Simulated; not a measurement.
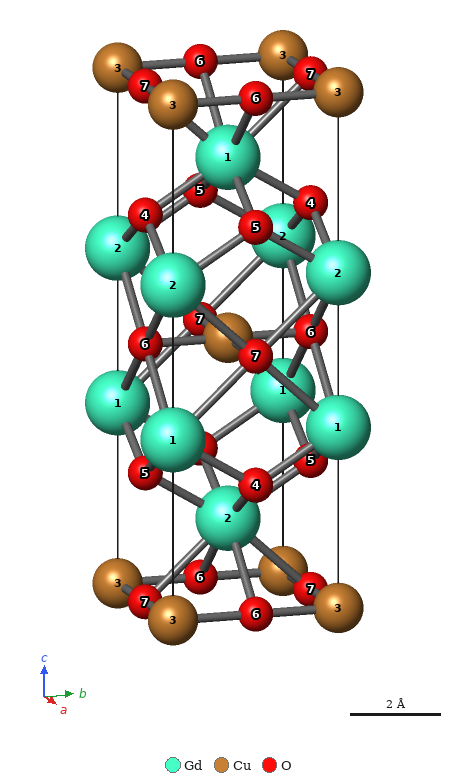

**Figure 1.** The structure as given in the input (ball-and-stick view of the cell 2 times as large as that of the calculation, set on its symmetry axes, seen slightly off an axis; atoms are numbered from 1 in the order of the input). An atom can appear more than once, as a periodic image.

Gd2CuO4: geometry relaxation (part 1 of 2)

- system: Gd2CuO4 (I4/mmm, 7 atoms in the cell)
- method: DFT PBE, scalar-relativistic, plane waves, PAW, spin-polarised

The structure derives from an entry of the Crystallography Open Database. Figures and captions count atoms from 1; the log counts them from 0 in places.

## The program's output
```
basis.fft_grid_basis auto: the FFT boxes are laid along the combinations [[1, 0, 1], [0, 1, 1], [0, 0, 1]] of the cell's own vectors, 3.903, 3.903 and 6.531 Å long. The dense box has 27×27×45 points. Along the cell's own vectors, as sized, it would have 45×45×45, 2.78 times as many. Of the 16 symmetry operations that the crystal satisfies within crystal.symmetry.tolerance (time reversal apart; of a slab, those that keep its plane) the dense box along the cell's own vectors carries 16, and the one as laid loses 12 of those. basis.fft_grid_basis: typed keeps the cell's own vectors: state it where this run's energies or levels are differenced outside the engine with another run's, or held beside a run that keeps those vectors.
Gd: projections on atomic orbitals take those of the free atom [Kr 4d10] 4f7 5s2 5p6 5d1 6s2, of charge +0.00 (hamiltonian.pseudopotentials.projection_atoms); the dataset's partial waves leave at most 2.5e-4 of an orbital's norm unspanned inside its sphere
Engine: dft, aarch64-unknown-linux-gnu
Pseudopotentials: kind: paw
Pseudopotential: Gd, paw, valence charge 18, recommended cutoff 420 eV (normal), Gd.paw
Pseudopotential: Cu, paw, valence charge 19, recommended cutoff 420 eV (normal), Cu.paw
Pseudopotential: O, paw, valence charge 6, recommended cutoff 420 eV (normal), O.paw
Functional definition: PBE
  parameter kappa = 0.804
  parameter beta = 0.06672455060314922
  exchange = pbe_x(kappa = kappa, mu = beta*pi^2/3)
  correlation = pbe_c(beta = beta)
Crystal: 7 atoms, lattice volume = 90.172 Å³
Basis set: ecut = 420 eV, 1783 PW (Γ), FFT grids on a1+a3, a2+a3, a3, exchange–correlation on 54×54×90 points (8 copies of the dense FFT grid, shifted against one another)
Bands: 57, of which v1, the nominal top of the filled ones, is band 40 counted from 1 (39 counted from 0)
Symmetry: 16 space group operations
Space group: I4/mmm (ITA 139), of the structure as read, at distance tolerance 4.5e-5 Å
Magnetic group: BNS 139.531 (UNI 1191), of the structure as read, at distance tolerance 4.5e-5 Å
k-points: 163 of 1728
Non-local potential: Gd, projectors of the file, l = 0: 3, l = 1: 2, l = 2: 2, l = 3: 3
Non-local potential: Cu, projectors of the file, l = 0: 3, l = 1: 2, l = 2: 3, l = 3: 1
Non-local potential: O, projectors of the file, l = 0: 2, l = 1: 2, l = 2: 1
PAW form: soft (Blöchl's): semilocal exchange-correlation on the pseudo side does not see the compensation charge
PAW one-centre angular grid: Gd, 590 points (default); XC on 64 Gauss nodes
PAW one-centre angular grid: Cu, 590 points (default); XC on 64 Gauss nodes
PAW one-centre angular grid: O, 110 points (default); XC on 64 Gauss nodes
Initial density: superposition of atomic densities (chi_scale 0.1, normalization cell, long waves kept (reshape's long-wave potential 0.03 eV rms))
Starting moments: Σ|m| = 15.03 μB on 3 of 7 sites
Initial wavefunctions: pseudopotential atomic-orbital guess
Functional: x = pbe(κ = 0.804, μ = 0.2195149727645171), c = pbe(β = 0.06672455060314922)
SCF iter   1: F=—  HF=-27590.077643 eV  |F-HF|=—  |Δ(HF+E_count)|=         —  Δρ=7.18e-1 (↑5.15e-1 ↓7.18e-1)  dr2=1.49e3  dr2_m=3.08e1  M=3.588 μB ∫|m|=3.599 μB  β_m=0.30  ethr=3.10e-3  ⟨swp⟩=6.0  Hψ=60124  notcnv=0  defer=7
preconditioner: auto → Kerker (q_TF=auto, 2.669 Å⁻¹)  [metal: Δε(μ)=0.003 eV  Ē_g=11.921 eV  σ=0.050 eV  W_gap=0.03  n_scr=32 (ndim 8)  ℏωp=32.0 eV  f_vac=0.000  D(μ)=12.36/eV (n_scr^D=172)]
spin=Collinear: Kerker preconditioning applied to the charge; magnetization (m = ρ↑ − ρ↓) channel mixes plain (no charge-response kernel on spin).
SCF iter   2: F=—  HF=-27752.449604 eV  |F-HF|=—  |Δ(HF+E_count)|=    1.62e2  Δρ=7.79e-1 (↑7.79e-1 ↓4.43e-1)  dr2=1.17e3  dr2_m=3.29e1  M=2.364 μB ∫|m|=2.446 μB  β_m=0.30  ethr=3.10e-3  ⟨swp⟩=12.4  Hψ=83742  notcnv=0  defer=2800
SCF iter   3: F=—  HF=-27580.710211 eV  |F-HF|=—  |Δ(HF+E_count)|=    1.72e2  Δρ=3.75e-1 (↑2.75e-1 ↓3.75e-1)  dr2=6.36e1  dr2_m=6.46e1  M=13.000 μB ∫|m|=13.265 μB  β_m=0.30  ethr=3.10e-3  ⟨swp⟩=6.2  Hψ=62645  notcnv=17  defer=2782
SCF iter   4: F=—  HF=-27569.440192 eV  |F-HF|=—  |Δ(HF+E_count)|=    1.13e1  Δρ=2.78e-1 (↑1.87e-1 ↓2.78e-1)  dr2=3.66e1  dr2_m=3.40e1  M=13.003 μB ∫|m|=13.376 μB  β_m=0.30  ethr=3.10e-3  ⟨swp⟩=4.1  Hψ=50407  notcnv=0  defer=2028
SCF iter   5: F=—  HF=-27565.837657 eV  |F-HF|=—  |Δ(HF+E_count)|=    3.60e0  Δρ=1.87e-1 (↑1.62e-1 ↓1.87e-1)  dr2=1.36e0  dr2_m=2.47e1  M=13.994 μB ∫|m|=14.006 μB  β_m=0.30  ethr=3.10e-3  ⟨swp⟩=4.2  Hψ=50115  notcnv=0  defer=1921
SCF iter   6: F=—  HF=-27566.524531 eV  |F-HF|=—  |Δ(HF+E_count)|=   6.87e-1  Δρ=1.28e-1 (↑1.22e-1 ↓1.28e-1)  dr2=3.72e-1  dr2_m=1.29e1  M=13.987 μB ∫|m|=13.988 μB  β_m=0.30  ethr=1.73e-3  ⟨swp⟩=2.8  Hψ=40444  notcnv=0  defer=1931
SCF iter   7: F=—  HF=-27566.977464 eV  |F-HF|=—  |Δ(HF+E_count)|=   4.53e-1  Δρ=9.30e-2 (↑9.30e-2 ↓9.28e-2)  dr2=1.77e-1  dr2_m=7.06e0  M=13.990 μB ∫|m|=13.995 μB  β_m=0.30  ethr=4.71e-4  ⟨swp⟩=3.0  Hψ=39719  notcnv=0  defer=1926
Mixer restart at iter 7: flushing history
spin-set hold released at iteration 7 (site moments contracting): the magnetisation degrees of freedom join the quasi-Newton model from the next iteration; the mixer history was flushed
SCF iter   8: F=—  HF=-27567.361674 eV  |F-HF|=—  |Δ(HF+E_count)|=   3.84e-1  Δρ=6.73e-2 (↑6.46e-2 ↓6.73e-2)  dr2=8.14e-2  dr2_m=3.57e0  M=13.987 μB ∫|m|=13.996 μB  β_m=0.65  ethr=2.24e-4  ⟨swp⟩=2.9  Hψ=32460  notcnv=0  defer=1922
SCF iter   9: F=—  HF=-27567.865827 eV  |F-HF|=—  |Δ(HF+E_count)|=   5.04e-1  Δρ=1.34e-2 (↑1.34e-2 ↓1.30e-2)  dr2=4.06e-1  dr2_m=2.23e-3  M=13.983 μB ∫|m|=13.994 μB  β_m=0.50  ethr=1.03e-4  ⟨swp⟩=3.7  Hψ=37632  notcnv=0  defer=1922
SCF iter  10: F=—  HF=-27567.772431 eV  |F-HF|=—  |Δ(HF+E_count)|=   9.34e-2  Δρ=1.67e-3 (↑1.29e-3 ↓1.67e-3)  dr2=1.25e-2  dr2_m=2.14e-4  M=13.979 μB ∫|m|=13.997 μB  β_m=0.52  ethr=1.03e-4  ⟨swp⟩=3.1  Hψ=41243  notcnv=0  defer=1904
SCF iter  11: F=—  HF=-27567.769082 eV  |F-HF|=—  |Δ(HF+E_count)|=   3.35e-3  Δρ=1.33e-3 (↑1.33e-3 ↓1.11e-3)  dr2=1.16e-2  dr2_m=8.50e-5  M=13.978 μB ∫|m|=13.998 μB  β_m=0.55  ethr=1.58e-5  ⟨swp⟩=2.0  Hψ=33131  notcnv=0  defer=1904
SCF iter  12: F=—  HF=-27567.768044 eV  |F-HF|=—  |Δ(HF+E_count)|=   1.04e-3  Δρ=6.31e-4 (↑5.55e-4 ↓6.31e-4)  dr2=4.93e-3  dr2_m=3.40e-5  M=13.977 μB ∫|m|=13.998 μB  β_m=0.77  ethr=1.46e-5  ⟨swp⟩=1.5  Hψ=19617  notcnv=0  defer=1904
SCF iter  13: F=—  HF=-27567.767585 eV  |F-HF|=—  |Δ(HF+E_count)|=   4.59e-4  Δρ=4.87e-4 (↑4.38e-4 ↓4.87e-4)  dr2=1.73e-3  dr2_m=4.35e-6  M=13.976 μB ∫|m|=13.999 μB  β_m=0.89  ethr=6.25e-6  ⟨swp⟩=2.3  Hψ=25660  notcnv=0  defer=1904
SCF iter  14: F=—  HF=-27567.767141 eV  |F-HF|=—  |Δ(HF+E_count)|=   4.44e-4  Δρ=3.34e-4 (↑3.34e-4 ↓3.24e-4)  dr2=5.28e-4  dr2_m=4.25e-7  M=13.975 μB ∫|m|=13.999 μB  β_m=0.89  ethr=2.19e-6  ⟨swp⟩=2.1  Hψ=25951  notcnv=0  defer=1904
SCF iter  15: F=—  HF=-27567.767058 eV  |F-HF|=—  |Δ(HF+E_count)|=   8.29e-5  Δρ=2.00e-4 (↑2.00e-4 ↓1.97e-4)  dr2=1.18e-4  dr2_m=6.02e-7  M=13.974 μB ∫|m|=14.000 μB  β_m=0.95  ethr=6.68e-7  ⟨swp⟩=2.0  Hψ=24435  notcnv=0  defer=1904
SCF iter  16: F=—  HF=-27567.767043 eV  |F-HF|=—  |Δ(HF+E_count)|=   1.49e-5  Δρ=3.84e-5 (↑3.84e-5 ↓3.53e-5)  dr2=4.73e-6  dr2_m=1.84e-7  M=13.974 μB ∫|m|=14.000 μB  β_m=0.97  ethr=1.49e-7  ⟨swp⟩=2.0  Hψ=25804  notcnv=0  defer=1904
SCF iter  17: F=—  HF=-27567.767058 eV  |F-HF|=—  |Δ(HF+E_count)|=   1.54e-5  Δρ=2.01e-5 (↑2.01e-5 ↓1.83e-5)  dr2=1.31e-6  dr2_m=3.07e-9  M=13.974 μB ∫|m|=14.000 μB  β_m=0.95  ethr=5.99e-9  ⟨swp⟩=2.0  Hψ=28887  notcnv=0  defer=1904
SCF iter  18: F=—  HF=-27567.767058 eV  |F-HF|=—  |Δ(HF+E_count)|=   9.05e-8  Δρ=1.33e-5 (↑1.33e-5 ↓1.26e-5)  dr2=4.79e-7  dr2_m=5.52e-9  M=13.974 μB ∫|m|=14.000 μB  β_m=0.84  ethr=1.66e-9  ⟨swp⟩=2.0  Hψ=28336  notcnv=0  defer=1904
SCF iter  19: F=—  HF=-27567.767058 eV  |F-HF|=—  |Δ(HF+E_count)|=   3.29e-8  Δρ=5.45e-6 (↑4.57e-6 ↓5.45e-6)  dr2=1.13e-7  dr2_m=9.44e-10  M=13.974 μB ∫|m|=14.000 μB  β_m=0.92  ethr=6.06e-10  ⟨swp⟩=2.0  Hψ=25418  notcnv=0  defer=1904
SCF iter  20: F=—  HF=-27567.767058 eV  |F-HF|=—  |Δ(HF+E_count)|=   6.77e-8  Δρ=9.61e-6 (↑9.61e-6 ↓9.41e-6)  dr2=2.32e-7  dr2_m=2.75e-10  M=13.974 μB ∫|m|=14.000 μB  β_m=0.68  ethr=1.27e-10  ⟨swp⟩=13.7  Hψ=103313  notcnv=0  recentre
iter 21 did not close the SCF: its close was put off until two iterations running show no level that it waits for move by more than its bar (scf_convergence_deferred on its scf_iter line)
SCF iter  21: F=-27567.767058 eV  HF=-27567.767058 eV  |F-HF|=5.84e-9  |Δ(HF+E_count)|=   4.48e-8  Δρ=1.52e-6 (↑1.52e-6 ↓1.47e-6)  dr2=7.32e-9  dr2_m=2.57e-10  M=13.974 μB ∫|m|=14.000 μB  β_m=0.72  ethr=1.27e-10  ⟨swp⟩=2.7  Hψ=63894  notcnv=0
SCF iter  22: F=-27567.767058 eV  HF=-27567.767058 eV  |F-HF|=1.90e-9  |Δ(HF+E_count)|=  6.51e-10  Δρ=8.39e-7 (↑7.84e-7 ↓8.39e-7)  dr2=1.70e-9  dr2_m=9.61e-12  M=13.974 μB ∫|m|=14.000 μB  ethr=9.27e-12  ⟨swp⟩=2.0  Hψ=51154  notcnv=0
SCF 1 converged in 22 iterations: F = -27567.767058 eV  dr2 = 1.70e-9
  greatest PAW one-centre occupation: 1.000 electrons in one spin orbital (limit 2), on the Cu atom at site 2 (counted from 0), in its partial waves of l = 0
relax step   1: F+E_penalty+E_count = -27567.76705845 eV  Δ(F+E_penalty+E_count) = +0.000e0 eV  max|allowed force component| = 1.796e-1 eV/Å  Δτ_max = 0.0000 Å  P = +1.557 GPa  Ω = 90.172 Å³  (22 SCF iters, dr2 threshold 1.00e-7 eV, accepted)
Crystal: 7 atoms, lattice volume = 93.179 Å³
Basis set: ecut = 420 eV, 1873 PW (Γ), FFT grids on a1+a3, a2+a3, a3, exchange–correlation on 54×54×90 points (8 copies of the dense FFT grid, shifted against one another)
Initial density: handed on by an earlier stage of this run
Starting moments: Σ|m| = 15.03 μB on 3 of 7 sites; this step starts from the density that it was given
Initial wavefunctions: those handed on with the density
iter 1 solved again at ethr=7.00e-5 eV; its pass at ethr=3.10e-3 eV (dr2=5.53e-2 eV) is discarded
SCF iter   1: F=—  HF=-27567.567701 eV  |F-HF|=—  |Δ(HF+E_count)|=         —  Δρ=2.50e-2 (↑2.16e-2 ↓2.50e-2)  dr2=5.69e-2  dr2_m=4.50e-1  M=13.974 μB ∫|m|=13.992 μB  β_m=0.30  ethr=7.00e-5  ⟨swp⟩=2.2  Hψ=101268  notcnv=0
preconditioner: auto → Kerker (q_TF=auto, 2.654 Å⁻¹)  [metal: Δε(μ)=0.047 eV  Ē_g=12.242 eV  σ=0.050 eV  W_gap=0.46  n_scr=32 (ndim 8)  ℏωp=31.5 eV  f_vac=0.034  D(μ)=0.95/eV (n_scr^D=2)]
spin=Collinear: Kerker preconditioning applied to the charge; magnetization (m = ρ↑ − ρ↓) channel mixes plain (no charge-response kernel on spin).
SCF iter   2: F=—  HF=-27567.640867 eV  |F-HF|=—  |Δ(HF+E_count)|=   7.32e-2  Δρ=1.80e-2 (↑1.55e-2 ↓1.80e-2)  dr2=1.57e-2  dr2_m=2.36e-1  M=13.976 μB ∫|m|=13.994 μB  β_m=0.63  ethr=7.00e-5  ⟨swp⟩=2.0  Hψ=35809  notcnv=0
SCF iter   3: F=—  HF=-27567.770794 eV  |F-HF|=—  |Δ(HF+E_count)|=   1.30e-1  Δρ=8.96e-3 (↑8.96e-3 ↓8.91e-3)  dr2=1.77e-1  dr2_m=4.81e-3  M=13.977 μB ∫|m|=13.997 μB  β_m=0.47  ethr=1.99e-5  ⟨swp⟩=2.8  Hψ=40590  notcnv=0  defer=77
SCF iter   4: F=—  HF=-27567.729015 eV  |F-HF|=—  |Δ(HF+E_count)|=   4.18e-2  Δρ=7.09e-4 (↑6.19e-4 ↓7.09e-4)  dr2=1.89e-3  dr2_m=5.22e-5  M=13.980 μB ∫|m|=13.998 μB  β_m=0.74  ethr=1.99e-5  ⟨swp⟩=2.5  Hψ=38115  notcnv=0  defer=1510
SCF iter   5: F=—  HF=-27567.728739 eV  |F-HF|=—  |Δ(HF+E_count)|=   2.76e-4  Δρ=3.47e-4 (↑3.30e-4 ↓3.47e-4)  dr2=6.90e-4  dr2_m=3.33e-6  M=13.980 μB ∫|m|=13.998 μB  β_m=0.87  ethr=2.40e-6  ⟨swp⟩=2.2  Hψ=25162  notcnv=0  defer=1507
SCF iter   6: F=—  HF=-27567.728588 eV  |F-HF|=—  |Δ(HF+E_count)|=   1.50e-4  Δρ=1.38e-4 (↑1.38e-4 ↓1.22e-4)  dr2=1.74e-4  dr2_m=4.27e-7  M=13.980 μB ∫|m|=13.998 μB  β_m=0.93  ethr=8.74e-7  ⟨swp⟩=2.7  Hψ=28445  notcnv=0  defer=1507
SCF iter   7: F=—  HF=-27567.728575 eV  |F-HF|=—  |Δ(HF+E_count)|=   1.29e-5  Δρ=1.37e-4 (↑1.37e-4 ↓1.33e-4)  dr2=1.03e-4  dr2_m=2.36e-7  M=13.980 μB ∫|m|=13.998 μB  β_m=0.79  ethr=2.21e-7  ⟨swp⟩=2.5  Hψ=28754  notcnv=0  defer=1507
SCF iter   8: F=—  HF=-27567.728544 eV  |F-HF|=—  |Δ(HF+E_count)|=   3.14e-5  Δρ=6.86e-5 (↑6.25e-5 ↓6.86e-5)  dr2=2.57e-5  dr2_m=7.33e-8  M=13.980 μB ∫|m|=13.998 μB  β_m=0.78  ethr=1.30e-7  ⟨swp⟩=2.4  Hψ=27340  notcnv=0  defer=1507
SCF iter   9: F=—  HF=-27567.728539 eV  |F-HF|=—  |Δ(HF+E_count)|=   5.13e-6  Δρ=2.93e-5 (↑2.93e-5 ↓2.64e-5)  dr2=4.15e-6  dr2_m=2.79e-8  M=13.980 μB ∫|m|=13.998 μB  β_m=0.87  ethr=3.25e-8  ⟨swp⟩=2.0  Hψ=24694  notcnv=0  defer=1507
SCF iter  10: F=—  HF=-27567.728539 eV  |F-HF|=—  |Δ(HF+E_count)|=   3.18e-8  Δρ=2.57e-5 (↑2.46e-5 ↓2.57e-5)  dr2=2.65e-6  dr2_m=5.18e-9  M=13.980 μB ∫|m|=13.998 μB  β_m=0.92  ethr=5.25e-9  ⟨swp⟩=2.1  Hψ=27176  notcnv=0  defer=1507
iter 11 did not close the SCF: its close was put off until two iterations running show no level that it waits for move by more than its bar (scf_convergence_deferred on its scf_iter line)
SCF iter  11: F=-27567.728538 eV  HF=-27567.728538 eV  |F-HF|=2.80e-7  |Δ(HF+E_count)|=   5.68e-7  Δρ=1.35e-5 (↑1.35e-5 ↓1.31e-5)  dr2=4.90e-7  dr2_m=2.66e-9  M=13.980 μB ∫|m|=13.998 μB  β_m=0.96  ethr=8.86e-10  ⟨swp⟩=8.7  Hψ=93909  notcnv=0
iter 12 did not close the SCF: its close was put off until two iterations running show no level that it waits for move by more than its bar (scf_convergence_deferred on its scf_iter line)
SCF iter  12: F=-27567.728538 eV  HF=-27567.728538 eV  |F-HF|=1.39e-8  |Δ(HF+E_count)|=   2.46e-8  Δρ=3.92e-6 (↑3.92e-6 ↓3.45e-6)  dr2=5.71e-8  dr2_m=2.19e-10  M=13.980 μB ∫|m|=13.998 μB  β_m=0.98  ethr=6.21e-10  ⟨swp⟩=3.0  Hψ=59658  notcnv=0
SCF iter  13: F=-27567.728538 eV  HF=-27567.728538 eV  |F-HF|=3.08e-8  |Δ(HF+E_count)|=   6.57e-9  Δρ=3.03e-6 (↑3.01e-6 ↓3.03e-6)  dr2=3.26e-8  dr2_m=7.60e-11  M=13.980 μB ∫|m|=13.998 μB  ethr=7.23e-11  ⟨swp⟩=2.5  Hψ=54575  notcnv=0
SCF 2 converged in 13 iterations: F = -27567.728538 eV  dr2 = 3.26e-8
relax step   2: F+E_penalty+E_count = -27567.72853816 eV  Δ(F+E_penalty+E_count) = +3.852e-2 eV  max|allowed force component| = 4.874e-1 eV/Å  Δτ_max = 0.0358 Å  P = -1.580 GPa  Ω = 93.179 Å³  energy of the carried Pulay correction = -1.068e-2 eV  (13 SCF iters, dr2 threshold 7.00e-7 eV, rejected (line search))
[... from here on the SCF iterations and repeated set-up lines of each step are left out, up to the last step ...]
SCF 3 converged in 17 iterations: F = -27567.773624 eV  dr2 = 2.26e-11
relax step   3: F+E_penalty+E_count = -27567.77362386 eV  Δ(F+E_penalty+E_count) = -6.565e-3 eV  max|allowed force component| = 4.766e-2 eV/Å  Δτ_max = 0.0123 Å  P = +0.159 GPa  Ω = 91.335 Å³  energy of the carried Pulay correction = -4.170e-3 eV  (17 SCF iters, accepted)
SCF 4 converged in 5 iterations: F = -27567.773683 eV  dr2 = 4.26e-8
relax step   4: F+E_penalty+E_count = -27567.77368294 eV  Δ(F+E_penalty+E_count) = -5.907e-5 eV  max|allowed force component| = 2.978e-2 eV/Å  Δτ_max = 0.0006 Å  P = +0.095 GPa  Ω = 91.344 Å³  energy of the carried Pulay correction = -4.203e-3 eV  (5 SCF iters, dr2 threshold 1.42e-7 eV, accepted)
SCF 5 converged in 9 iterations: F = -27567.773449 eV  dr2 = 8.43e-9
relax step   5: F+E_penalty+E_count = -27567.77344931 eV  Δ(F+E_penalty+E_count) = +2.336e-4 eV  max|allowed force component| = 4.634e-2 eV/Å  Δτ_max = 0.0030 Å  P = -0.038 GPa  Ω = 91.389 Å³  energy of the carried Pulay correction = -4.364e-3 eV  (9 SCF iters, dr2 threshold 5.54e-8 eV, rejected (line search))
SCF 6 converged in 12 iterations: F = -27567.773594 eV  dr2 = 3.70e-11
relax step   6: F+E_penalty+E_count = -27567.77359362 eV  Δ(F+E_penalty+E_count) = +8.932e-5 eV  max|allowed force component| = 2.028e-4 eV/Å  Δτ_max = 0.0011 Å  P = +0.003 GPa  Ω = 91.382 Å³  energy of the carried Pulay correction = -4.336e-3 eV  (12 SCF iters, accepted)
SCF 7 converged in 8 iterations: F = -27567.778475 eV  dr2 = 4.06e-11
relax step   7: F+E_penalty+E_count = -27567.77847463 eV  Δ(F+E_penalty+E_count) = -4.881e-3 eV  max|allowed force component| = 7.038e-4 eV/Å  Δτ_max = 0.0000 Å  P = +0.095 GPa  Ω = 91.382 Å³  stress off target by 1.58e-1 GPa  SCF on the basis re-selected at this cell (its energy is not comparable with the rows above)  (8 SCF iters)
SCF 8 converged in 7 iterations: F = -27567.778265 eV  dr2 = 5.60e-8
relax step   8: F+E_penalty+E_count = -27567.77826523 eV  Δ(F+E_penalty+E_count) = +2.094e-4 eV  max|allowed force component| = 2.344e-4 eV/Å  Δτ_max = 0.0002 Å  P = +0.006 GPa  Ω = 91.448 Å³  energy of the carried Pulay correction = -2.409e-4 eV  (7 SCF iters, dr2 threshold 6.27e-8 eV, accepted)
iter 1 solved again at ethr=3.67e-8 eV; its pass at ethr=3.10e-3 eV (dr2=2.90e-5 eV) is discarded
SCF iter   1: F=—  HF=-27567.778516 eV  |F-HF|=—  |Δ(HF+E_count)|=         —  Δρ=1.60e-5 (↑1.59e-5 ↓1.60e-5)  dr2=7.89e-8  dr2_m=3.32e-10  M=13.976 μB ∫|m|=14.000 μB  β_m=0.30  ethr=3.67e-8  ⟨swp⟩=3.8  Hψ=124289  notcnv=0
preconditioner: auto → Kerker (q_TF=auto, 2.663 Å⁻¹)  [metal: Δε(μ)=0.040 eV  Ē_g=12.287 eV  σ=0.050 eV  W_gap=0.40  n_scr=32 (ndim 8)  ℏωp=31.8 eV  f_vac=0.025  D(μ)=1.00/eV (n_scr^D=2)]
spin=Collinear: Kerker preconditioning applied to the charge; magnetization (m = ρ↑ − ρ↓) channel mixes plain (no charge-response kernel on spin).
SCF iter   2: F=—  HF=-27567.778519 eV  |F-HF|=—  |Δ(HF+E_count)|=   3.15e-6  Δρ=1.12e-5 (↑1.11e-5 ↓1.12e-5)  dr2=4.08e-8  dr2_m=1.53e-10  M=13.976 μB ∫|m|=14.000 μB  β_m=0.50  ethr=9.98e-11  ⟨swp⟩=2.6  Hψ=32592  notcnv=0
SCF iter   3: F=—  HF=-27567.778524 eV  |F-HF|=—  |Δ(HF+E_count)|=   4.21e-6  Δρ=4.16e-6 (↑4.14e-6 ↓4.16e-6)  dr2=3.60e-8  dr2_m=2.38e-11  M=13.976 μB ∫|m|=14.000 μB  β_m=0.44  ethr=5.16e-11  ⟨swp⟩=2.0  Hψ=25895  notcnv=0
SCF iter   4: F=—  HF=-27567.778524 eV  |F-HF|=—  |Δ(HF+E_count)|=   3.38e-7  Δρ=9.33e-7 (↑9.24e-7 ↓9.33e-7)  dr2=9.66e-9  dr2_m=5.33e-12  M=13.976 μB ∫|m|=14.000 μB  β_m=0.61  ethr=4.56e-11  ⟨swp⟩=2.0  Hψ=22604  notcnv=0
SCF iter   5: F=—  HF=-27567.778524 eV  |F-HF|=—  |Δ(HF+E_count)|=   1.43e-8  Δρ=1.06e-6 (↑1.06e-6 ↓1.06e-6)  dr2=4.30e-9  dr2_m=2.39e-12  M=13.976 μB ∫|m|=14.000 μB  β_m=0.80  ethr=1.22e-11  ⟨swp⟩=1.0  Hψ=18584  notcnv=0
SCF iter   6: F=—  HF=-27567.778524 eV  |F-HF|=—  |Δ(HF+E_count)|=   3.12e-8  Δρ=3.98e-7 (↑3.73e-7 ↓3.98e-7)  dr2=5.56e-10  dr2_m=1.18e-12  M=13.976 μB ∫|m|=14.000 μB  β_m=0.69  ethr=5.44e-12  ⟨swp⟩=2.0  Hψ=27989  notcnv=0
SCF iter   7: F=-27567.778524 eV  HF=-27567.778524 eV  |F-HF|=8.00e-11  |Δ(HF+E_count)|=  1.75e-10  Δρ=1.35e-7 (↑1.35e-7 ↓1.33e-7)  dr2=3.89e-11  dr2_m=3.63e-13  M=13.976 μB ∫|m|=14.000 μB  ethr=1.00e-12  ⟨swp⟩=3.5  Hψ=70190  notcnv=0
SCF 9 converged in 7 iterations: F = -27567.778524 eV  dr2 = 3.89e-11
relax step   9: F+E_penalty+E_count = -27567.77852392 eV  Δ(F+E_penalty+E_count) = -2.587e-4 eV  max|allowed force component| = 4.302e-4 eV/Å  Δτ_max = 0.0000 Å  P = +0.007 GPa  Ω = 91.448 Å³  stress off target by 1.24e-2 GPa  SCF on the basis re-selected at this cell (its energy is not comparable with the rows above)  (7 SCF iters)
```

The PBE cell relaxation behind this (7 atoms in its input) took 2.8 min (wall time) on 8 threads of Arm Neoverse V1, with a peak memory of 1.4 GiB. The command was `dft run input.yaml --threads 8 --pin off --max-ram 14336MiB --backend cpu --events-out ev --progress --plain --runs-dir out`. The host was shared, so the time is rough. The program was a development build.
